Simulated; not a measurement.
## Fe2B: which magnetic order is lowest

Wanted: the moments of Fe2B and the energy of each order that was tried.

Calculated with an electronic-structure code; PBEsol; plane-wave spin-polarised DFT, collinear, default PAW files, self-consistent single point.

The experiments to compare with:

“Structural transformation and magnetic properties of (Fe0.7Co0.3)2B alloys doped with 5d elements: A combined first-principles and experimental study” (2021, arxiv:2104.13724) quotes from earlier work for Fe2B, tetragonal CuAl2-type (quoted from earlier experiment): moment (total moment per 3d atom) about 1.9 μB [rounded literature value quoted in introduction; per 3d atom, temperature not stated].

The database entry behind the starting cell differs from later determinations by our own check (0.1 to 0.3 % short, probably kX units), so it need not match the best structure at ambient conditions.

In doubt: warnings of the run leave room for a lower electronic state (step 3), so energies may not be the lowest and differences between runs may mislead.

## Step 1: The structure

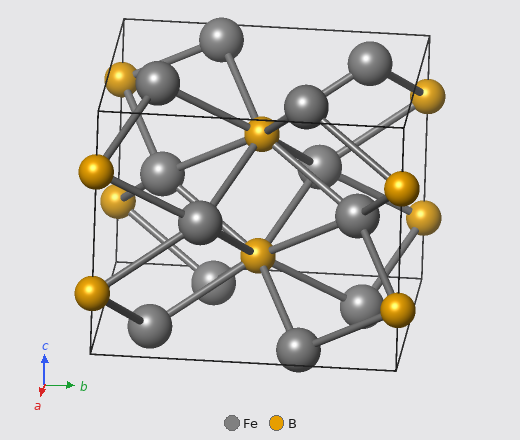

The cell as given, slightly off an axis (iron grey, boron orange). This picture shows the conventional cell, with its axes. Some periodic images of atoms are drawn too.

Coordinates:

```cif
data_structure
_symmetry_space_group_name_H-M 'P 1'
_symmetry_Int_Tables_number 1
_cell_length_a 4.1826
_cell_length_b 4.1826
_cell_length_c 4.1826
_cell_angle_alpha 104.887
_cell_angle_beta 104.887
_cell_angle_gamma 119.090
_cell_volume 55.12
loop_
_atom_site_label
_atom_site_type_symbol
_atom_site_fract_x
_atom_site_fract_y
_atom_site_fract_z
_atom_site_occupancy
Fe1 Fe 0.16700 0.66700 0.83400 1
Fe2 Fe 0.33300 0.16700 0.50000 1
Fe3 Fe 0.83300 0.33300 0.16600 1
Fe4 Fe 0.66700 0.83300 0.50000 1
B5 B 0.75000 0.75000 0.00000 1
B6 B 0.25000 0.25000 0.00000 1
```

## Step 2: Run 1 (ferro ++++)

The first start has every moment pointing the same way.

input.yaml reads:

```yaml
crystal:
  lattice:
    - [-2.5495, 2.5495, 2.12]
    - [2.5495, -2.5495, 2.12]
    - [2.5495, 2.5495, -2.12]
  atoms:
    - { symbol: Fe, position: [0.167, 0.667, 0.834], spin: 2.8 }
    - { symbol: Fe, position: [0.333, 0.167, 0.5], spin: 2.8 }
    - { symbol: Fe, position: [0.833, 0.333, 0.166], spin: 2.8 }
    - { symbol: Fe, position: [0.667, 0.833, 0.5], spin: 2.8 }
    - { symbol: B, position: [0.75, 0.75, 0.0] }
    - { symbol: B, position: [0.25, 0.25, 0.0] }
magnetization:
  spin_polarized: true
kpoints:
  mp_grid: { grid: [10, 10, 10] }
hamiltonian:
  xc: pbesol
scf:
  occupations: { method: fermi_dirac, width: 0.1 }
  lower_state_search: "off"
checkpoint:
  write: ground.run
  compress: false
  write_wavefunctions: false
  write_every: 100000
output:
  write_density: true
  write_potential: true
  elf: true
  volumetric_format: npy
```

Run with:

```console
dft run input.yaml --threads 4 --pin off --max-ram 8192MiB --backend cpu --events-out ev --progress --plain --runs-dir out
```

Numbers of over 12 decimals in the logs are rounded to 6 here.

What it wrote:

```text
Engine: dft, x86_64-unknown-linux-gnu
Pseudopotentials: kind: paw
Pseudopotential: Fe, paw, valence charge 16, recommended cutoff 420 eV (normal), Fe.paw
Pseudopotential: B, paw, valence charge 3, recommended cutoff 420 eV (normal), B.paw
Functional definition: PBEsol
  exchange = pbesol_x
  correlation = pbesol_c
Crystal: 6 atoms, lattice volume = 55.120 Å³
Basis set: ecut = 420 eV, 1039 PW (Γ)
Bands: 49, of which v1, the nominal top of the filled ones, is band 35 counted from 1 (34 counted from 0)
Symmetry: 16 space group operations
Space group: I4/mcm (ITA 140), of the structure as read, at distance tolerance 3.8e-5 Å
Magnetic group: BNS 140.541 (UNI 1201), of the structure as read, at distance tolerance 3.8e-5 Å
k-points: 102 of 1000
Non-local potential: Fe, projectors of the file, l = 0: 3, l = 1: 2, l = 2: 3, l = 3: 1
Non-local potential: B, projectors of the file, l = 0: 2, l = 1: 2, l = 2: 1
PAW form: soft (Blöchl's): semilocal exchange-correlation on the pseudo side does not see the compensation charge
PAW frozen core: Fe, regenerated for the run's functional, and the local potential with it (the file was generated under x = pbe(κ = 0.804, μ = 0.219515), c = pbe(β = 0.066725))
PAW frozen core: B, regenerated for the run's functional, and the local potential with it (the file was generated under x = pbe(κ = 0.804, μ = 0.219515), c = pbe(β = 0.066725))
PAW one-centre angular grid: Fe, 590 points (default); XC on 64 Gauss nodes
PAW one-centre angular grid: B, 110 points (default); XC on 64 Gauss nodes
Initial density: superposition of atomic densities (chi_scale 0.1, normalization cell)
Starting moments: Σ|m| = 11.2 μB on 4 of 6 sites
Initial wavefunctions: pseudopotential atomic-orbital guess
Functional: x = pbesol(κ = 0.804, μ = 0.123457), c = pbesol(β = 0.046)
SCF iter   1: F=—  HF=-18103.315376 eV  |F-HF|=—  |Δ(HF+E_count)|=         —  Δρ=9.64e-2 (↑9.64e-2 ↓4.04e-2)  dr2=5.77e0  dr2_m=1.02e0  M=8.485 μB ∫|m|=8.955 μB  β_m=0.30  ethr=3.10e-3  ⟨swp⟩=5.7  Hψ=32359  notcnv=0  defer=41
preconditioner: auto → Kerker (q_TF=auto, 2.839 Å⁻¹)  [metal: Δε(μ)=0.005 eV  Ē_g=8.417 eV  σ=0.100 eV  W_gap=0.01  n_scr=16 (ndim 8)  ℏωp=30.8 eV  f_vac=0.000  D(μ)=4.34/eV (n_scr^D=46)]
spin=Collinear: Kerker preconditioning applied to the charge; magnetization (m = ρ↑ − ρ↓) channel mixes plain (no charge-response kernel on spin).
SCF iter   2: F=—  HF=-18102.783113 eV  |F-HF|=—  |Δ(HF+E_count)|=   5.32e-1  Δρ=4.61e-2 (↑4.61e-2 ↓2.61e-2)  dr2=7.02e-1  dr2_m=5.13e-1  M=8.319 μB ∫|m|=8.890 μB  β_m=0.30  ethr=3.10e-3  ⟨swp⟩=2.6  Hψ=16784  notcnv=0  defer=626
SCF iter   3: F=—  HF=-18102.749993 eV  |F-HF|=—  |Δ(HF+E_count)|=   3.31e-2  Δρ=2.79e-2 (↑2.79e-2 ↓2.45e-2)  dr2=8.62e-2  dr2_m=3.23e-1  M=8.141 μB ∫|m|=8.787 μB  β_m=0.30  ethr=1.00e-3  ⟨swp⟩=2.0  Hψ=11258  notcnv=0  defer=626
SCF iter   4: F=—  HF=-18102.788727 eV  |F-HF|=—  |Δ(HF+E_count)|=   3.87e-2  Δρ=2.32e-2 (↑1.97e-2 ↓2.32e-2)  dr2=1.31e-2  dr2_m=2.28e-1  M=7.970 μB ∫|m|=8.671 μB  β_m=0.30  ethr=1.23e-4  ⟨swp⟩=2.9  Hψ=20102  notcnv=0  defer=637
SCF iter   5: F=—  HF=-18102.852702 eV  |F-HF|=—  |Δ(HF+E_count)|=   6.40e-2  Δρ=1.92e-2 (↑1.53e-2 ↓1.92e-2)  dr2=1.46e-2  dr2_m=1.49e-1  M=7.866 μB ∫|m|=8.605 μB  β_m=0.30  ethr=1.87e-5  ⟨swp⟩=2.2  Hψ=14707  notcnv=0  defer=633
SCF iter   6: F=—  HF=-18102.880062 eV  |F-HF|=—  |Δ(HF+E_count)|=   2.74e-2  Δρ=1.38e-2 (↑1.38e-2 ↓1.38e-2)  dr2=3.06e-4  dr2_m=9.58e-2  M=7.790 μB ∫|m|=8.555 μB  β_m=0.30  ethr=1.87e-5  ⟨swp⟩=2.3  Hψ=12609  notcnv=0  defer=633
SCF iter   7: F=—  HF=-18102.899231 eV  |F-HF|=—  |Δ(HF+E_count)|=   1.92e-2  Δρ=1.14e-2 (↑1.13e-2 ↓1.14e-2)  dr2=2.74e-4  dr2_m=6.54e-2  M=7.718 μB ∫|m|=8.503 μB  β_m=0.30  ethr=4.36e-7  ⟨swp⟩=2.0  Hψ=16805  notcnv=0  defer=633
SCF iter   8: F=—  HF=-18102.910446 eV  |F-HF|=—  |Δ(HF+E_count)|=   1.12e-2  Δρ=9.86e-3 (↑9.86e-3 ↓8.91e-3)  dr2=4.66e-4  dr2_m=4.44e-2  M=7.662 μB ∫|m|=8.460 μB  β_m=0.30  ethr=3.91e-7  ⟨swp⟩=2.0  Hψ=16594  notcnv=0  defer=633
Mixer restart at iter 8: flushing history
spin-set hold released at iteration 8 (site moments contracting): the magnetisation degrees of freedom join the quasi-Newton model from the next iteration; the mixer history was flushed
SCF iter   9: F=—  HF=-18102.917220 eV  |F-HF|=—  |Δ(HF+E_count)|=   6.77e-3  Δρ=8.31e-3 (↑8.31e-3 ↓7.46e-3)  dr2=3.20e-4  dr2_m=3.14e-2  M=7.612 μB ∫|m|=8.420 μB  β_m=0.44  ethr=3.91e-7  ⟨swp⟩=2.7  Hψ=17278  notcnv=0  defer=633
SCF iter  10: F=—  HF=-18102.928332 eV  |F-HF|=—  |Δ(HF+E_count)|=   1.11e-2  Δρ=3.30e-3 (↑2.82e-3 ↓3.30e-3)  dr2=2.06e-4  dr2_m=4.70e-3  M=7.444 μB ∫|m|=8.269 μB  β_m=0.81  ethr=3.91e-7  ⟨swp⟩=2.1  Hψ=16987  notcnv=0  defer=633
SCF iter  11: F=—  HF=-18102.930370 eV  |F-HF|=—  |Δ(HF+E_count)|=   2.04e-3  Δρ=1.86e-3 (↑1.86e-3 ↓5.34e-4)  dr2=1.99e-3  dr2_m=2.49e-4  M=7.339 μB ∫|m|=8.153 μB  β_m=0.65  ethr=2.94e-7  ⟨swp⟩=2.5  Hψ=17149  notcnv=0  defer=633
SCF iter  12: F=—  HF=-18102.929963 eV  |F-HF|=—  |Δ(HF+E_count)|=   4.07e-4  Δρ=5.18e-4 (↑2.29e-4 ↓5.18e-4)  dr2=1.55e-4  dr2_m=3.29e-5  M=7.329 μB ∫|m|=8.142 μB  β_m=0.67  ethr=2.94e-7  ⟨swp⟩=2.4  Hψ=17324  notcnv=0  defer=633
SCF iter  13: F=—  HF=-18102.929984 eV  |F-HF|=—  |Δ(HF+E_count)|=   2.12e-5  Δρ=8.45e-5 (↑8.40e-5 ↓8.45e-5)  dr2=4.95e-7  dr2_m=3.35e-6  M=7.322 μB ∫|m|=8.129 μB  β_m=0.84  ethr=2.22e-7  ⟨swp⟩=1.5  Hψ=11615  notcnv=0  defer=633
SCF iter  14: F=—  HF=-18102.929993 eV  |F-HF|=—  |Δ(HF+E_count)|=   9.26e-6  Δρ=4.51e-5 (↑4.51e-5 ↓1.78e-5)  dr2=1.16e-6  dr2_m=2.08e-7  M=7.321 μB ∫|m|=8.126 μB  β_m=0.85  ethr=7.06e-10  ⟨swp⟩=2.3  Hψ=17121  notcnv=0  defer=633
SCF iter  15: F=-18102.929993 eV  HF=-18102.929993 eV  |F-HF|=3.68e-9  |Δ(HF+E_count)|=   5.11e-8  Δρ=5.33e-6 (↑2.91e-6 ↓5.33e-6)  dr2=2.01e-8  dr2_m=1.89e-9  M=7.320 μB ∫|m|=8.125 μB  ethr=1.43e-10  ⟨swp⟩=6.8  Hψ=35584  notcnv=0
SCF 1 converged in 15 iterations: F = -18102.929993 eV  dr2 = 2.01e-8
  greatest PAW one-centre occupation: 1.001 electrons in one spin orbital (limit 2), on the Fe atom at site 3 (counted from 0), in its partial waves of l = 1
SCF converged after 15 iterations
Magnetization: 7.3203 μB (38.6601 up, 31.3399 down)
Absolute magnetization: 8.1254 μB (∫|ρ↑−ρ↓|, with the PAW one-centre terms)
Spin contamination: 0.1319 ħ² per cell (⟨S²⟩ above its minimum at these occupations)
Per-site moments (μB) at R_I (Å): [(1.869529, 0.897299), (1.869529, 0.897299), (1.869529, 0.897299), (1.869529, 0.897299), (-0.113947, 0.874500), (-0.113947, 0.874500)]
Free energy (F): -18102.929993 eV
Harris-Foulkes:  -18102.929993 eV  (|F-HF|=3.68e-9)
Internal energy: -18102.771987 eV  (E = F + TS)
E sigma→0 (E₀):  -18102.850990 eV
Entropy (-TS):   -0.158006 eV (-26.334 meV/atom)
Fermi energy:    18.203845 eV
--- Per-component energies (eV) ---
  E_band       = -817.926316
  E_kinetic    = 1503.594929
  E_local      = -8789.266405  (includes V_loc(G=0)·N_el)
  E_nonlocal   = 891.969412
  E_hartree    = 3723.126399
  E_xc         = -536.061629
  E_vxc        = -686.801163  (∫ρ·V_xc dr)
  E_paw        = -5483.880442  (= ΣΔE_a)
  E_vpaw       = -1183.663034  (= ΣTr[D̂ρ^β])
  E_aug_tail   = 0.003773  (compensation charges beyond the density's cutoff)
  E_ewald      = -9413.004252
  E_core_change = 0.746229  (= ΣΔE_core)
  E_smearing   = -0.158006  (= −TS)
  E_closure    = 0.000000  (closes the sum)
  Σ components = -18102.929993   (vs F -18102.929993, Δ=0.00e0)
--- Band table (eV; the first three rows and the last of 204) ---
  k-point 0 ↑: bands = [... 31 lower, 16.4061, 16.4061, 16.6494, 17.2216, 17.2216, 17.6505, 18.6368, 19.6938, ... 10 higher]
  k-point 1 ↑: bands = [... 31 lower, 16.2780, 16.3641, 16.7628, 17.2147, 17.2766, 17.6561, 18.5765, 19.2778, ... 10 higher]
  k-point 2 ↑: bands = [... 31 lower, 16.2395, 16.2484, 16.9095, 17.1933, 17.3909, 17.6688, 18.5035, 18.5767, ... 10 higher]
  k-point 101 ↓: bands = [... 31 lower, 18.1040, 18.3802, 18.3802, 18.9941, 19.5115, 19.5115, 19.5741, 19.8684, ... 10 higher]
```

Run time: 8.3 s. Hardware: 4 threads of Intel Xeon Platinum 8488C (Sapphire Rapids), shared host; peak memory 0.73 GiB.

Site moment by atom:

| atom | site moment (μB) |
| --- | --- |
| Fe1 | 1.87 |
| Fe2 | 1.87 |
| Fe3 | 1.87 |
| Fe4 | 1.87 |
| B5 | -0.11 |
| B6 | -0.11 |

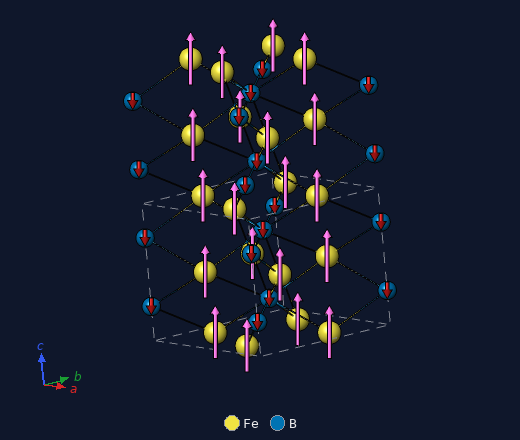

Site moment as arrows, the longest 1.87 μB. Up and down stand for the sign. Arrows give size and sign along the axis of quantisation, drawn up and down the page. Each arrow also spans its atom, so small moments look longer than they are. The two directions have two colours. 1×1×2 conventional cells are drawn. Some periodic images of atoms are drawn too.

The run ends ferromagnetic, with moments up to 1.87 μB.

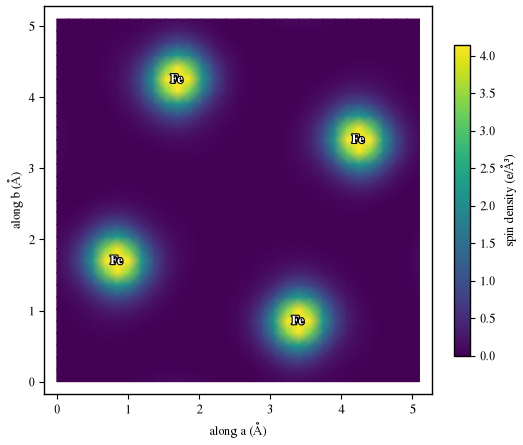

Spin density in the ab plane of the conventional cell at fractional z = 0.000, with atoms of Fe within 0.2 Å of it.

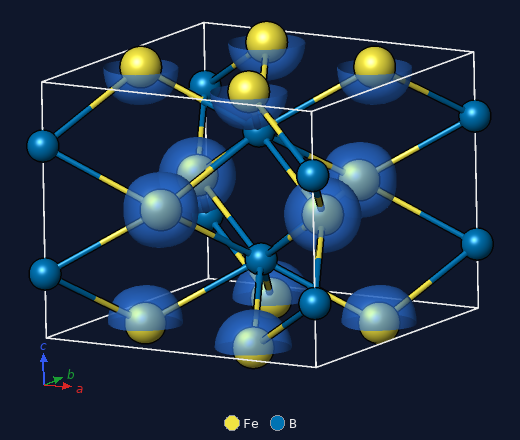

Surface of spin density = 0.49 e/Å³, which holds about 70 % of the integral of its size.

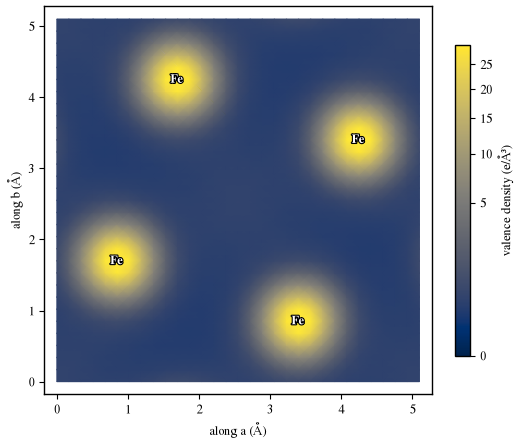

Valence density in the ab plane of the conventional cell at fractional z = 0.000, with atoms of Fe within 0.2 Å of it. It is the smooth field of the valence electrons, not physical close to the nuclei. The colour scale is stretched toward low values.

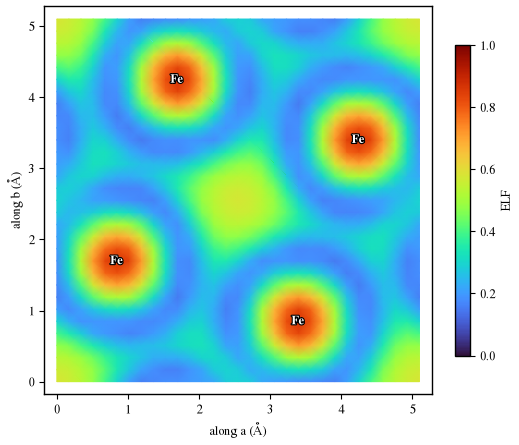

ELF in the ab plane of the conventional cell at fractional z = 0.000, with atoms of Fe within 0.2 Å of it. It is the smooth field of the valence electrons, not physical close to the nuclei.

## Step 3: Order 2, typed as antiferro ++−−

Opposed moments come next; the k mesh has the same density, so that energies compare.

input.yaml, the sections that differ from step 2:

```yaml
crystal:
  lattice:
    - [-2.5495, 2.5495, 2.12]
    - [2.5495, -2.5495, 2.12]
    - [2.5495, 2.5495, -2.12]
  atoms:
    - { symbol: Fe, position: [0.167, 0.667, 0.834], spin: 2.8 }
    - { symbol: Fe, position: [0.333, 0.167, 0.5], spin: 2.8 }
    - { symbol: Fe, position: [0.833, 0.333, 0.166], spin: -2.8 }
    - { symbol: Fe, position: [0.667, 0.833, 0.5], spin: -2.8 }
    - { symbol: B, position: [0.75, 0.75, 0.0] }
    - { symbol: B, position: [0.25, 0.25, 0.0] }
# magnetization, kpoints, hamiltonian, scf, checkpoint: as in step 2
# output: removed
```

What it wrote:

```text
[...]
Crystal: 6 atoms, lattice volume = 55.120 Å³
Basis set: ecut = 420 eV, 1039 PW (Γ)
Bands: 49, of which v1, the nominal top of the filled ones, is band 35 counted from 1 (34 counted from 0)
Symmetry: 4 space group operations
[...]
k-points: 171 of 1000 (time reversal used)
[...]
Starting moments: Σ|m| = 11.2 μB on 4 of 6 sites
Starting magnetic order: antiferromagnet; an inversion exchanges its spin sublattices: spin-degenerate at every k-point
[...]
SCF iter   1: F=—  HF=-18102.644829 eV  |F-HF|=—  |Δ(HF+E_count)|=         —  Δρ=9.20e-2 (↑9.20e-2 ↓9.20e-2)  dr2=7.22e0  dr2_m=2.23e0  M=-0.000 μB ∫|m|=8.155 μB  β_m=0.30  ethr=3.10e-3  ⟨swp⟩=5.4  Hψ=54050  notcnv=0  defer=300
[...]
SCF iter  27: F=-18102.208509 eV  HF=-18102.208509 eV  |F-HF|=4.15e-10  |Δ(HF+E_count)|=   4.82e-8  Δρ=1.63e-6 (↑1.62e-6 ↓1.63e-6)  dr2=7.15e-11  dr2_m=1.27e-9  M=0.000 μB ∫|m|=2.793 μB  ethr=1.43e-10  ⟨swp⟩=1.1  Hψ=33909  notcnv=0
The SCF converged. Along the directions that its mixing steps explored, a Ritz value of the dielectric operator 1 − χ₀K read negative at each of the last 4 readings (its real part and the size of its imaginary part sum to between -0.51 and -0.50).
SCF 1 converged in 27 iterations: F = -18102.208509 eV  dr2 = 7.15e-11
[...]
No search for a lower state was made along the close's negative reading: the deck asks for none (scf.lower_state_search: off) (following: asked_to_warn; scf.lower_state_search in the input reference).
SCF converged after 27 iterations
Magnetization: 0.0001 μB (35.0001 up, 34.9999 down)
Absolute magnetization: 2.7944 μB (∫|ρ↑−ρ↓|, with the PAW one-centre terms)
[...]
Per-site moments (μB) at R_I (Å): [(0.642273, 0.897299), (0.642273, 0.897299), (-0.642201, 0.897299), (-0.642201, 0.897299), (-1.0623929773575282e-6, 0.874500), (-1.0623929773625348e-6, 0.874500)]
Free energy (F): -18102.208509 eV
[...]
Internal energy: -18101.833837 eV  (E = F + TS)
E sigma→0 (E₀):  -18102.021173 eV
Entropy (-TS):   -0.374673 eV (-62.445 meV/atom)
Fermi energy:    18.136861 eV
[...]
```

It took 31 s on 4 threads; peak memory 0.92 GiB; 2 min of CPU time.

Site moment by atom:

| atom | site moment (μB) |
| --- | --- |
| Fe1 | 0.642 |
| Fe2 | 0.642 |
| Fe3 | -0.642 |
| Fe4 | -0.642 |
| B5 | 0.000 |
| B6 | 0.000 |

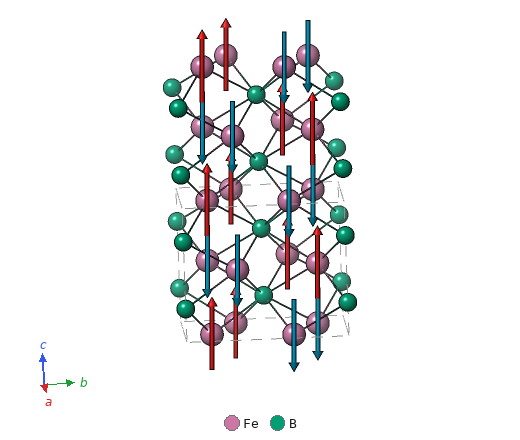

Site moment as arrows, the longest 0.642 μB. Up and down stand for the sign. Arrows give size and sign along the axis of quantisation, drawn up and down the page. The two directions have two colours. 1×1×2 conventional cells are drawn. Some periodic images of atoms are drawn too.

The run ends antiferromagnetic, with moments up to 0.642 μB, 120 meV an atom above the first run in free energy.

## Step 4: Start 3: antiferro q=(1/2,1/2,1/2) +−+−−+−+

Wavevectors q are in fractions of the reciprocal vectors of the first cell as typed.

This order needs a doubled cell of 12 atoms.

input.yaml, the sections that differ from step 3:

```yaml
crystal:
  lattice:
    - [-5.099, 5.099, 4.24]
    - [0.0, 0.0, 4.24]
    - [0.0, 5.099, 0.0]
  atoms:
    - { symbol: Fe, position: [0.333, 0.667, 0.834], spin: 2.8 }
    - { symbol: Fe, position: [0.833, 0.667, 0.834], spin: -2.8 }
    - { symbol: Fe, position: [0.833, 0.167, 0.5], spin: 2.8 }
    - { symbol: Fe, position: [0.333, 0.167, 0.5], spin: -2.8 }
    - { symbol: Fe, position: [0.167, 0.333, 0.166], spin: -2.8 }
    - { symbol: Fe, position: [0.667, 0.333, 0.166], spin: 2.8 }
    - { symbol: Fe, position: [0.667, 0.833, 0.5], spin: -2.8 }
    - { symbol: Fe, position: [0.167, 0.833, 0.5], spin: 2.8 }
    - { symbol: B, position: [0.0, 0.75, 0.0] }
    - { symbol: B, position: [0.5, 0.75, 0.0] }
    - { symbol: B, position: [0.0, 0.25, 0.0] }
    - { symbol: B, position: [0.5, 0.25, 0.0] }
kpoints:
  mp_grid: { grid: [5, 10, 10] }
# magnetization, hamiltonian, scf, checkpoint: as in step 3
```

What it wrote:

```text
[...]
Crystal: 12 atoms, lattice volume = 110.239 Å³
Basis set: ecut = 420 eV, 2135 PW (Γ)
Bands: 98, of which v1, the nominal top of the filled ones, is band 70 counted from 1 (69 counted from 0)
Symmetry: 16 space group operations
[...]
k-points: 63 of 500
[...]
Starting moments: Σ|m| = 22.4 μB on 8 of 12 sites
[...]
Free energy (F): -36204.728848 eV
[...]
Internal energy: -36204.194270 eV  (E = F + TS)
E sigma→0 (E₀):  -36204.461559 eV
Entropy (-TS):   -0.534578 eV (-44.548 meV/atom)
Fermi energy:    18.145815 eV
[...]
[key lines of the parts left out:]
SCF converged after 18 iterations
Magnetization: 0.0000 μB (70.0000 up, 70.0000 down)
```

Wall time 13 s (4 threads); peak memory 1.2 GiB.

Site moment by atom:

| atom | site moment (μB) |
| --- | --- |
| Fe1 | 1.17 |
| Fe2 | -1.17 |
| Fe3 | 1.17 |
| Fe4 | -1.17 |
| Fe5 | -1.17 |
| Fe6 | 1.17 |
| Fe7 | -1.17 |
| Fe8 | 1.17 |
| B9 | 0.00 |
| B10 | 0.00 |
| B11 | 0.00 |
| B12 | 0.00 |

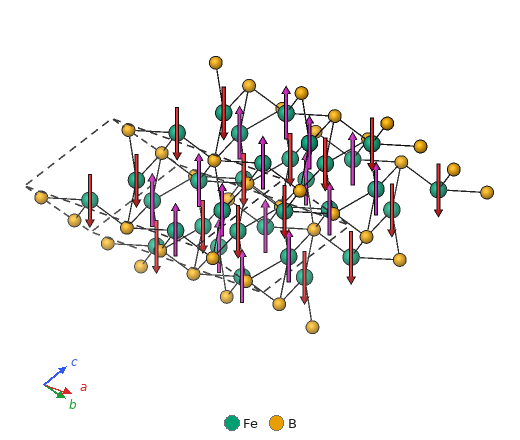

Site moment as arrows, the longest 1.17 μB. Up and down stand for the sign. Arrows give size and sign along the axis of quantisation, drawn up and down the page. The two directions have two colours. 1×2×2 cells are drawn. Some periodic images of atoms are drawn too.

The run ends antiferromagnetic, with moments up to 1.17 μB, 94.3 meV an atom above the first run in free energy.

[end of part 1 of 2]

[Logs and program files are shortened in this print: banners, set-up blocks, solver, clock and traceback lines can be left out without a mark of their own.]

[Logs are printed without paths, hosts, clocks, repeated set-up lines and the standing remarks that a program may print on its own settings, such as how far it seeks lower states.]

[Hosts, paths, dates, database ids (printed as entryN), source tags and the programs' standing remarks are cut or masked in the printed files.]

[Where a cell is said to come from a database of computed structures, the database is the Materials Project.]
